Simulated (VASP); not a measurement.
# EuZn2As2: magnetic orders, part 3 of 4

Aim: compare collinear orders of EuZn2As2. The start is a computed cell from the Materials Project.

VASP 6.6.1, plane waves and PAW; the level of theory is named at each step.

Still holding for the runs below: The cell holds one magnetic atom, so no antiferromagnetic order fits into it.

So far. Step 2 (Magnetic order, 5 atoms, start order ferro): The largest moment at the end is 6.73 μB, and the moments of the cell sum to 6.99 μB. Step 3 (Magnetic order, 10 atoms, start order antiferro …): The largest moment at the end is 6.73 μB, and the moments of the cell sum to 0.00 μB.

### Step 4. Spin-orbit coupling, axis [0.0, 0.0, 1.0]

This step: PBE, DFT+U (Eu f 6 eV), spin-orbit coupling, spin-polarised from a ferromagnetic start; plane waves and PAW (Eu, Zn, As) (VASP 6.6.1).

System of this step: EuZn2As2. It takes space group P-3m1 (No. 164, trigonal). Conventional cell: a = 4.207 Å, b = 4.207 Å, c = 7.088 Å, α = 90.00°, β = 90.00°, γ = 120.00°. Eu has 6 As at 3.08 Å nearest. Nearest to Zn lie 4 As at 2.53 to 2.59 Å. As has 4 Zn at 2.53 to 2.59 Å and 3 Eu at 3.08 Å nearest. Farther neighbours are not listed.

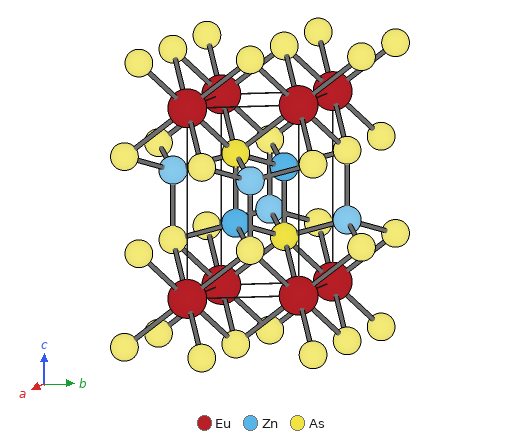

The cell of this step (europium red, zinc blue, arsenic yellow). Some periodic images of atoms are drawn too.

SAXIS turns the moments; symmetry is off, so that every direction uses the same k-points.

Input file INCAR:

```
SYSTEM = EuZn2As2
PREC = Accurate
ENCUT = 420
EDIFF = 1E-07
NELM = 150
ISMEAR = -1
SIGMA = 0.15
LREAL = .FALSE.
ALGO = Normal
GGA = PE
LNONCOLLINEAR = .TRUE.
MAGMOM = 0 0 6.727 0 0 -0.007 0 0 -0.007 0 0 -0.026 0 0 -0.026
NBANDS = 62
GGA_COMPAT = .FALSE.
LASPH = .TRUE.
LSORBIT = .TRUE.
LORBMOM = .TRUE.
ISYM = -1
LDAU = .TRUE.
LDAUTYPE = 2
LDAUL = 3 -1 -1
LDAUU = 6 0 0
LDAUJ = 0 0 0
LDAUPRINT = 1
LMAXMIX = 6
AMIX = 0.2
BMIX = 1E-04
AMIX_MAG = 0.8
BMIX_MAG = 1E-04
LORBIT = 11
LWAVE = .FALSE.
LCHARG = .FALSE.
KPAR = 4
SAXIS = 0 0 1
ISIF = 0
```

Input file POSCAR:

```
EuZn2As2
1.0
    4.2070070711      0.0000000000      0.0000000000
   -2.1035035355      3.6433749974      0.0000000000
    0.0000000000      0.0000000000      7.0875974526
Eu Zn As
1 2 2
Direct
    0.0000000000      0.0000000000      0.0000000000
    0.6666666700      0.3333333300      0.3675067300
    0.3333333300      0.6666666700      0.6324932700
    0.6666666700      0.3333333300      0.7330531300
    0.3333333300      0.6666666700      0.2669468700
```

Input file KPOINTS:

```
Automatic mesh
0
Gamma
8 8 4
0 0 0
```

The projector-augmented-wave data sets are Eu, Zn and As (PBE family, release 64).

On the command line:

```console
$ mpirun -np 4 vasp_ncl
```

The program printed:

```text
[... set-up lines as in an earlier step ...]
 entering main loop
       N       E                     dE             d eps       ncg     rms          rms(c)
DAV:   1     0.406952585546E+03    0.40695E+03   -0.17912E+04 44970   0.470E+03
DAV:   2     0.939255082985E+02   -0.31303E+03   -0.28950E+03 41894   0.641E+02
DAV:   3    -0.670961847188E+01   -0.10064E+03   -0.96771E+02 40888   0.256E+02
DAV:   4    -0.188969433151E+02   -0.12187E+02   -0.12066E+02 51506   0.929E+01
DAV:   5    -0.208421908712E+02   -0.19452E+01   -0.19401E+01 62504   0.318E+01    0.655E+01
DAV:   6    -0.260818466102E+02   -0.52397E+01   -0.69259E+00 55400   0.412E+01    0.348E+01
DAV:   7    -0.262533201524E+02   -0.17147E+00   -0.30222E+00 62624   0.369E+01    0.244E+01
DAV:   8    -0.262162052812E+02    0.37115E-01   -0.56791E-01 57420   0.126E+01    0.162E+01
DAV:   9    -0.262155980233E+02    0.60726E-03   -0.20125E-01 58430   0.906E+00    0.912E+00
DAV:  10    -0.262325378317E+02   -0.16940E-01   -0.10295E-01 54300   0.393E+00    0.426E+00
DAV:  11    -0.262262457857E+02    0.62920E-02   -0.33297E-02 58712   0.354E+00    0.350E+00
DAV:  12    -0.262259040891E+02    0.34170E-03   -0.15068E-02 50984   0.133E+00    0.326E+00
DAV:  13    -0.262256092615E+02    0.29483E-03   -0.78559E-03 54556   0.687E-01    0.187E+00
DAV:  14    -0.262255466770E+02    0.62585E-04   -0.40299E-03 48702   0.555E-01    0.110E+00
DAV:  15    -0.262256580099E+02   -0.11133E-03   -0.14809E-03 53938   0.330E-01    0.448E-01
DAV:  16    -0.262257074856E+02   -0.49476E-04   -0.68771E-04 47362   0.213E-01    0.114E-01
DAV:  17    -0.262256814222E+02    0.26063E-04   -0.77511E-04 45030   0.197E-01    0.795E-02
DAV:  18    -0.262256987223E+02   -0.17300E-04   -0.64058E-04 42008   0.167E-01    0.536E-02
DAV:  19    -0.262256741755E+02    0.24547E-04   -0.32821E-04 45114   0.131E-01    0.443E-02
DAV:  20    -0.262256915529E+02   -0.17377E-04   -0.22635E-04 45388   0.112E-01    0.871E-02
DAV:  21    -0.262256842351E+02    0.73178E-05   -0.11245E-04 49786   0.811E-02    0.757E-02
DAV:  22    -0.262256887904E+02   -0.45553E-05   -0.43185E-05 50922   0.427E-02    0.897E-02
DAV:  23    -0.262256859334E+02    0.28569E-05   -0.25126E-05 48016   0.445E-02    0.856E-02
DAV:  24    -0.262256887074E+02   -0.27740E-05   -0.18108E-05 42784   0.298E-02    0.755E-02
DAV:  25    -0.262256894592E+02   -0.75180E-06   -0.65123E-05 39068   0.461E-02    0.693E-02
DAV:  26    -0.262256861963E+02    0.32629E-05   -0.39909E-05 38452   0.377E-02    0.624E-02
DAV:  27    -0.262256868655E+02   -0.66916E-06   -0.19242E-05 42406   0.330E-02    0.627E-02
DAV:  28    -0.262256862846E+02    0.58092E-06   -0.86693E-06 41506   0.216E-02    0.607E-02
DAV:  29    -0.262256859389E+02    0.34564E-06   -0.60706E-06 42482   0.165E-02    0.604E-02
DAV:  30    -0.262256859170E+02    0.21902E-07   -0.25613E-06 40530   0.110E-02    0.597E-02
DAV:  31    -0.262256859748E+02   -0.57835E-07   -0.13517E-06 38334   0.906E-03    0.593E-02
DAV:  32    -0.262256860039E+02   -0.29106E-07   -0.34949E-07 28214   0.605E-03
   1 F= -.26225686E+02 E0= -.26213163E+02  d E =-.250468E-01  mag=     0.0046     0.0003     6.9547
```

Wall time 19 min (4 MPI ranks of AMD EPYC 9R45, shared host); peak memory 7 GiB.

OUTCAR, selected parts (step 4):

```text
 Found    256 irreducible k-points:

   k-points           NKPTS =    256   k-points in BZ     NKDIM =    256   number of bands    NBANDS=     62

   NELECT =      51.0000    total number of electrons

atom =   1  type =  1  l = 3

 onsite density matrix

spin component  1

  0.9705 -0.0000 -0.0000 -0.0012 -0.0000 -0.0000  0.0000     -0.0000 -0.0000 -0.0000  0.0000 -0.0000  0.0000  0.0028
 -0.0000  0.9704 -0.0000 -0.0000  0.0033 -0.0000 -0.0000      0.0000  0.0000 -0.0001  0.0000  0.0000  0.0021  0.0000
 -0.0000 -0.0000  0.9690  0.0000 -0.0000  0.0033 -0.0000      0.0000  0.0001  0.0000  0.0000  0.0011  0.0000  0.0000
 -0.0012 -0.0000  0.0000  0.9723 -0.0000 -0.0000 -0.0000     -0.0000 -0.0000 -0.0000 -0.0000  0.0000 -0.0000  0.0002
 -0.0000  0.0033 -0.0000 -0.0000  0.9690 -0.0000  0.0000      0.0000 -0.0000 -0.0011 -0.0000  0.0000 -0.0001  0.0000
 -0.0000 -0.0000  0.0033 -0.0000 -0.0000  0.9704 -0.0000     -0.0000 -0.0021 -0.0000  0.0000  0.0001 -0.0000  0.0000
  0.0000 -0.0000 -0.0000 -0.0000  0.0000 -0.0000  0.9746     -0.0028 -0.0000 -0.0000 -0.0002 -0.0000 -0.0000 -0.0000

spin component  2

  0.0003  0.0241 -0.0000 -0.0000  0.0001 -0.0000 -0.0000     -0.0000  0.0000 -0.0001 -0.0000  0.0000 -0.0241 -0.0000
 -0.0196  0.0003  0.0297 -0.0001 -0.0000  0.0002  0.0000      0.0000 -0.0002 -0.0000  0.0000 -0.0297 -0.0000 -0.0197
 -0.0000 -0.0263  0.0003 -0.0000 -0.0002  0.0000  0.0000      0.0000 -0.0000 -0.0002 -0.0443 -0.0000 -0.0263  0.0000
  0.0000 -0.0002 -0.0000  0.0003 -0.0422 -0.0000  0.0000      0.0000  0.0000  0.0422 -0.0000  0.0000  0.0002  0.0000
 -0.0000  0.0000 -0.0002  0.0443  0.0003 -0.0263  0.0000      0.0000  0.0263  0.0000  0.0000  0.0002 -0.0000  0.0000
  0.0000  0.0002 -0.0000  0.0000  0.0297  0.0003 -0.0197      0.0196  0.0000  0.0297  0.0001 -0.0000  0.0002 -0.0000
  0.0000  0.0000  0.0001  0.0000 -0.0000  0.0240  0.0003      0.0000  0.0240 -0.0000 -0.0000  0.0001  0.0000 -0.0000

spin component  3

  0.0003 -0.0196 -0.0000  0.0000 -0.0000  0.0000  0.0000      0.0000 -0.0000 -0.0000 -0.0000 -0.0000 -0.0196 -0.0000
  0.0241  0.0003 -0.0263 -0.0002  0.0000  0.0002  0.0000     -0.0000  0.0002  0.0000 -0.0000 -0.0263 -0.0000 -0.0240
 -0.0000  0.0297  0.0003 -0.0000 -0.0002 -0.0000  0.0001      0.0001  0.0000  0.0002 -0.0422 -0.0000 -0.0297  0.0000
 -0.0000 -0.0001 -0.0000  0.0003  0.0443  0.0000  0.0000      0.0000 -0.0000  0.0443  0.0000 -0.0000 -0.0001  0.0000
  0.0001 -0.0000 -0.0002 -0.0422  0.0003  0.0297 -0.0000     -0.0000  0.0297  0.0000 -0.0000 -0.0002  0.0000 -0.0001
 -0.0000  0.0002  0.0000 -0.0000 -0.0263  0.0003  0.0240      0.0241  0.0000  0.0263 -0.0002  0.0000 -0.0002 -0.0000
 -0.0000  0.0000  0.0000  0.0000  0.0000 -0.0197  0.0003      0.0000  0.0197 -0.0000 -0.0000 -0.0000  0.0000  0.0000

spin component  4

  0.0024  0.0000  0.0000  0.0009  0.0000  0.0000 -0.0000      0.0000  0.0000 -0.0000  0.0000  0.0000 -0.0000 -0.0012
  0.0000  0.0049  0.0000 -0.0000 -0.0004 -0.0000 -0.0000     -0.0000  0.0000  0.0000  0.0000 -0.0000 -0.0011 -0.0000
  0.0000  0.0000  0.0045 -0.0000 -0.0000 -0.0004 -0.0000      0.0000 -0.0000 -0.0000 -0.0000 -0.0006 -0.0000 -0.0000
  0.0009 -0.0000 -0.0000  0.0047  0.0000  0.0000 -0.0000     -0.0000 -0.0000  0.0000 -0.0000 -0.0000 -0.0000  0.0000
  0.0000 -0.0004 -0.0000  0.0000  0.0045  0.0000  0.0000     -0.0000  0.0000  0.0006  0.0000  0.0000  0.0000  0.0000
  0.0000 -0.0000 -0.0004  0.0000  0.0000  0.0049  0.0000      0.0000  0.0011  0.0000  0.0000 -0.0000 -0.0000 -0.0000
 -0.0000 -0.0000 -0.0000 -0.0000  0.0000  0.0000  0.0019      0.0012  0.0000  0.0000 -0.0000 -0.0000  0.0000  0.0000

 occupancies and eigenvectors

  o =  0.0002  v =  0.0002  0.0168  0.0042 -0.0002  0.0317  0.0022 -0.0000 -0.6715 -0.0000  0.0000  0.7274  0.0000  0.0000 -0.0003      0.0000  0.0022 -0.0317 -0.0000  0.0042 -0.0168 -0.0000 -0.0895 -0.0000  0.0000  0.0969 -0.0000  0.0000  0.0017
  o =  0.0007  v = -0.0000 -0.0219 -0.0000 -0.0000 -0.0001 -0.0114 -0.0001 -0.0048 -0.0000  0.0001 -0.0013  0.0000 -0.0000  0.4610      0.0000 -0.0114  0.0001  0.0000 -0.0001  0.0219  0.0003 -0.0025 -0.0001  0.0000 -0.0007 -0.0002 -0.0000 -0.8867
  o =  0.0010  v = -0.0001 -0.0264 -0.0080  0.0008  0.0083  0.0257 -0.0000  0.0000  0.1326 -0.4874  0.0000  0.4642 -0.1391 -0.0001      0.0000 -0.0255  0.0086 -0.0000  0.0083 -0.0263 -0.0001 -0.0000 -0.1390 -0.4816 -0.0001 -0.4868 -0.1374  0.0000
  o =  0.0010  v =  0.0078 -0.0004 -0.0001 -0.0619 -0.0001  0.0003 -0.0000 -0.0000  0.1960 -0.0066 -0.0001  0.6847 -0.0018 -0.0002      0.0000 -0.0003 -0.0001 -0.0000  0.0001 -0.0004  0.0078  0.0001 -0.0016  0.6721 -0.0000 -0.0055  0.1924 -0.0001
  o =  0.0021  v =  0.0003  0.0184 -0.0022  0.0002 -0.0295  0.0014 -0.0000 -0.7327  0.0001  0.0000 -0.6747 -0.0000  0.0000 -0.0003      0.0000  0.0014  0.0295  0.0000 -0.0022 -0.0184 -0.0000 -0.0545 -0.0001 -0.0001 -0.0501 -0.0000 -0.0000  0.0041
  o =  0.0023  v =  0.0275 -0.0002 -0.0001  0.0179  0.0001 -0.0000 -0.0000  0.0000  0.6809  0.0004  0.0000 -0.1945 -0.0009  0.0000      0.0000  0.0000  0.0001  0.0000  0.0001 -0.0002  0.0275  0.0001 -0.0001 -0.1935  0.0000  0.0000  0.6777 -0.0000
[...]
o =  0.9776  v =  0.5129 -0.0009 -0.0001 -0.3311 -0.0004 -0.0002  0.0001  0.0002 -0.0263  0.0000 -0.0001 -0.0150 -0.0000 -0.0000      0.0000  0.0002 -0.0005  0.0000  0.0001 -0.0009  0.7909  0.0000 -0.0000 -0.0151 -0.0000  0.0001 -0.0263  0.0003

 E-fermi :   3.6616

 k-point     1 :       0.0000    0.0000    0.0000
  band No.  band energies     occupation
    ...
     45       2.5402      0.99943
     46       3.2134      0.95202
     47       3.3182      0.90799
     48       3.4738      0.77764
     49       3.6215      0.56643
     50       3.6997      0.43669
     51       3.7247      0.39632
     52       3.7609      0.34023
     53       3.9730      0.11143
     54       4.1910      0.02849
    ...

 k-point     2 :       0.1250   -0.0000    0.0000
  band No.  band energies     occupation
    ...
     47       2.7021      0.99834
     48       2.9993      0.98805
     49       3.0340      0.98499
     50       3.3214      0.90615
     51       3.3269      0.90300
     52       4.6136      0.00175
     53       4.6816      0.00111
     54       4.7813      0.00057
     55       5.1026      0.00007
     56       5.6369      0.00000
    ...

 k-point     3 :       0.2500   -0.0000    0.0000
  band No.  band energies     occupation
    ...
     47       2.3968      0.99978
     48       2.4596      0.99967
     49       2.5346      0.99945
     50       2.7531      0.99766
     51       2.8242      0.99625
     52       4.4649      0.00470
     53       4.6837      0.00110
     54       5.4545      0.00001
     55       5.7293      0.00000
     56       6.3989      0.00000
    ...

 k-point     4 :       0.3750   -0.0000    0.0000
  band No.  band energies     occupation
    ...
     47       2.2489      0.99992
     48       2.3126      0.99988
     49       2.4749      0.99963
     50       2.5613      0.99935
     51       2.6752      0.99861
     52       4.0121      0.08809
     53       4.2345      0.02147
     54       5.9498      0.00000
     55       6.1890      0.00000
     56       6.5293      0.00000
    ...

 POSITION                                       TOTAL-FORCE (eV/Angst)
 -----------------------------------------------------------------------------------
      0.00000      0.00000      0.00000         0.000014      0.000002     -0.000052
      2.10350      1.21446      2.60474        -0.000019      0.000008      0.003249
     -0.00000      2.42892      4.48286         0.000012     -0.000010     -0.003207
      2.10350      1.21446      5.19559        -0.000004     -0.000001      0.077811
     -0.00000      2.42892      1.89201        -0.000003      0.000002     -0.077800
 -----------------------------------------------------------------------------------
    total drift:                                0.000014      0.000005      0.000004

  FREE ENERGIE OF THE ION-ELECTRON SYSTEM (eV)
  ---------------------------------------------------
  free  energy   TOTEN  =       -26.2256860039 eV

  energy  without entropy=      -26.2006391622  energy(sigma->0) =      -26.21316258

 orbital moment (x)

 # of ion     p       d       f       tot
 ------------------------------------------------
  1        -0.000  -0.000  -0.000  -0.000
  2         0.000  -0.000   0.000   0.000
  3         0.000  -0.000   0.000  -0.000
  4        -0.000  -0.000   0.000  -0.000
  5        -0.000  -0.000   0.000  -0.000
 ------------------------------------------------
           -0.000  -0.000  -0.000  -0.000

 orbital moment (y)

 # of ion     p       d       f       tot
 ------------------------------------------------
  1        -0.000  -0.000   0.000  -0.000
  2         0.000  -0.000   0.000  -0.000
  3         0.000  -0.000   0.000   0.000
  4         0.000  -0.000   0.000   0.000
  5        -0.000  -0.000   0.000  -0.000
 ------------------------------------------------
           -0.000  -0.000   0.000  -0.000

 orbital moment (z)

 # of ion     p       d       f       tot
 ------------------------------------------------
  1        -0.012  -0.003  -0.015  -0.031
  2         0.000  -0.000   0.000   0.000
  3         0.000  -0.000   0.000   0.000
  4         0.000  -0.000   0.000   0.000
  5         0.000  -0.000   0.000   0.000
 ------------------------------------------------
           -0.012  -0.004  -0.015  -0.031

 Spin-Orbit-Coupling matrix elements
 Ion:    1  E_soc:     -1.1066714
 Ion:    2  E_soc:     -0.0085768
 Ion:    3  E_soc:     -0.0085771
 Ion:    4  E_soc:     -0.0248741
 Ion:    5  E_soc:     -0.0248740

 total charge
# of ion       s       p       d       f       tot
--------------------------------------------------
    1        2.033   5.805   0.297   6.816  14.950
    2        0.548   0.442   9.757   0.000  10.747
    3        0.548   0.442   9.757   0.000  10.747
    4        1.205   1.610   0.024   0.000   2.839
    5        1.205   1.610   0.024   0.000   2.839
--------------------------------------------------
tot          5.539   9.908  19.859   6.816  42.122

 magnetization (x)
# of ion       s       p       d       f       tot
--------------------------------------------------
    1       -0.000  -0.000   0.000   0.004   0.004
    2       -0.000  -0.000   0.000   0.000  -0.000
    3       -0.000  -0.000  -0.000   0.000  -0.000
    4        0.000  -0.000   0.000   0.000  -0.000
    5       -0.000  -0.000   0.000   0.000  -0.000
--------------------------------------------------
tot         -0.000  -0.000   0.000   0.004   0.004

 magnetization (y)
# of ion       s       p       d       f       tot
--------------------------------------------------
    1       -0.000  -0.000  -0.000   0.000   0.000
    2       -0.000   0.000  -0.000   0.000  -0.000
    3       -0.000  -0.000  -0.000   0.000  -0.000
    4       -0.000  -0.000  -0.000   0.000  -0.000
    5        0.000   0.000  -0.000   0.000   0.000
--------------------------------------------------
tot          0.000   0.000  -0.000   0.000   0.000

 magnetization (z)
# of ion       s       p       d       f       tot
--------------------------------------------------
    1       -0.014  -0.109   0.057   6.761   6.695
    2       -0.002  -0.004  -0.001   0.000  -0.007
    3       -0.002  -0.004  -0.001   0.000  -0.007
    4       -0.004  -0.024   0.002   0.000  -0.026
    5       -0.004  -0.024   0.002   0.000  -0.026
--------------------------------------------------
tot         -0.026  -0.164   0.058   6.761   6.629

[... 4 parts as in an earlier step ...]

[... 4 further parts left out ...]
```

The k-mesh is coarse for a metal. DFT+U on an f shell has many metastable occupations, and no search among them was made.

This step gave:

```yaml
electronic_cycles: 32
electrons: 51
free_energy_toten: -26.23 eV
energy_at_zero_smearing: -26.21 eV
fermi_energy: 3.662 eV
moment_of_the_cell_from_the_last_line_of_the_log: 0.0046, 3.00e-4, 6.955 μB
metallic: yes
```

Orbital moment by atom:

```csv
atom,x (μB),y (μB),z (μB),size
Eu1,0.0000,0.0000,-0.0310,0.0310
Zn2,0.0000,0.0000,0.0000,0.0000
Zn3,0.0000,0.0000,0.0000,0.0000
As4,0.0000,0.0000,0.0000,0.0000
As5,0.0000,0.0000,0.0000,0.0000
```

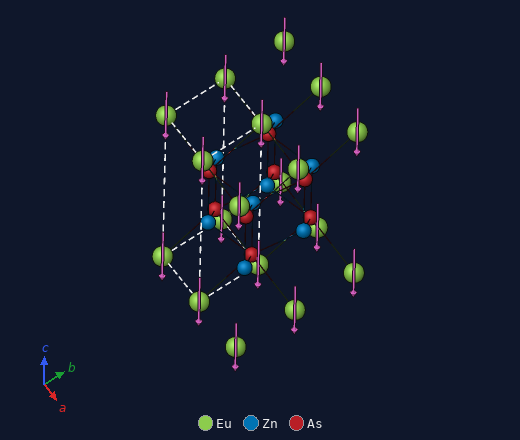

Orbital moment as arrows, the longest 0.031 μB. Bonds to atoms that aren't drawn are left out. 2×2×1 cells are drawn. Some periodic images of atoms are drawn too.

On-site spin-orbit energy by atom:

```csv
atom,on-site spin-orbit energy (eV)
Eu1,-1.11
Zn2,-0.01
Zn3,-0.01
As4,-0.02
As5,-0.02
```

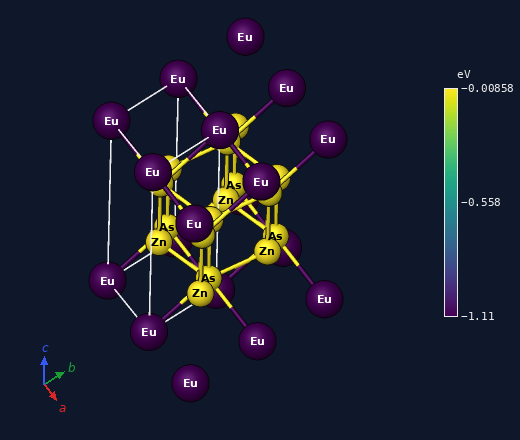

Atoms coloured by on-site spin-orbit energy. Bonds to atoms that aren't drawn are left out. 2×2×1 cells are drawn. Some periodic images of atoms are drawn too.

Force by atom:

```csv
atom,x (eV/Å),y (eV/Å),z (eV/Å),size
Eu1,0.0000,0.0000,-0.0001,0.0001
Zn2,0.0000,0.0000,0.0032,0.0032
Zn3,0.0000,0.0000,-0.0032,0.0032
As4,0.0000,0.0000,0.0778,0.0778
As5,0.0000,0.0000,-0.0778,0.0778
```

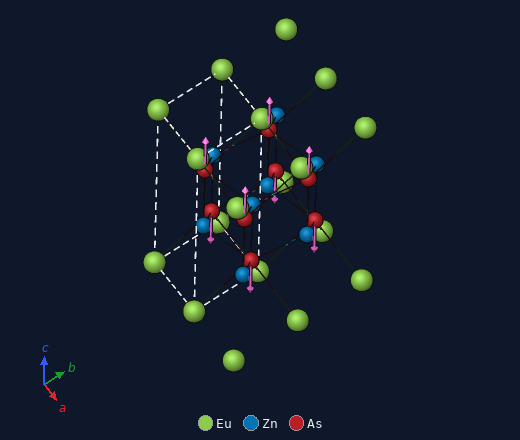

Force as arrows, the longest 0.0778 eV/Å. Bonds to atoms that aren't drawn are left out. 2×2×1 cells are drawn. Some periodic images of atoms are drawn too.

Spin moments are printed in the frame of SAXIS, so no table in Cartesian axes is made from them.

Energy at zero smearing: -26.21316 eV.

(Part 3 of 4 ends here.)

[Lines on the potential files, build, host, timing and source positions are cut from VASP's logs without a mark.]

[Logs are printed without paths, hosts, clocks, repeated set-up lines and the standing remarks that a program may print on its own settings, such as how far it seeks lower states.]

[Hosts, paths, dates, database ids (printed as entryN), source tags and the programs' standing remarks are cut or masked in the printed files.]

[Runs that stopped without an error message from VASP are left out.]

[In band tables of VASP the shares of atoms and orbitals are scaled to a sum of 1 inside the atoms' spheres.]
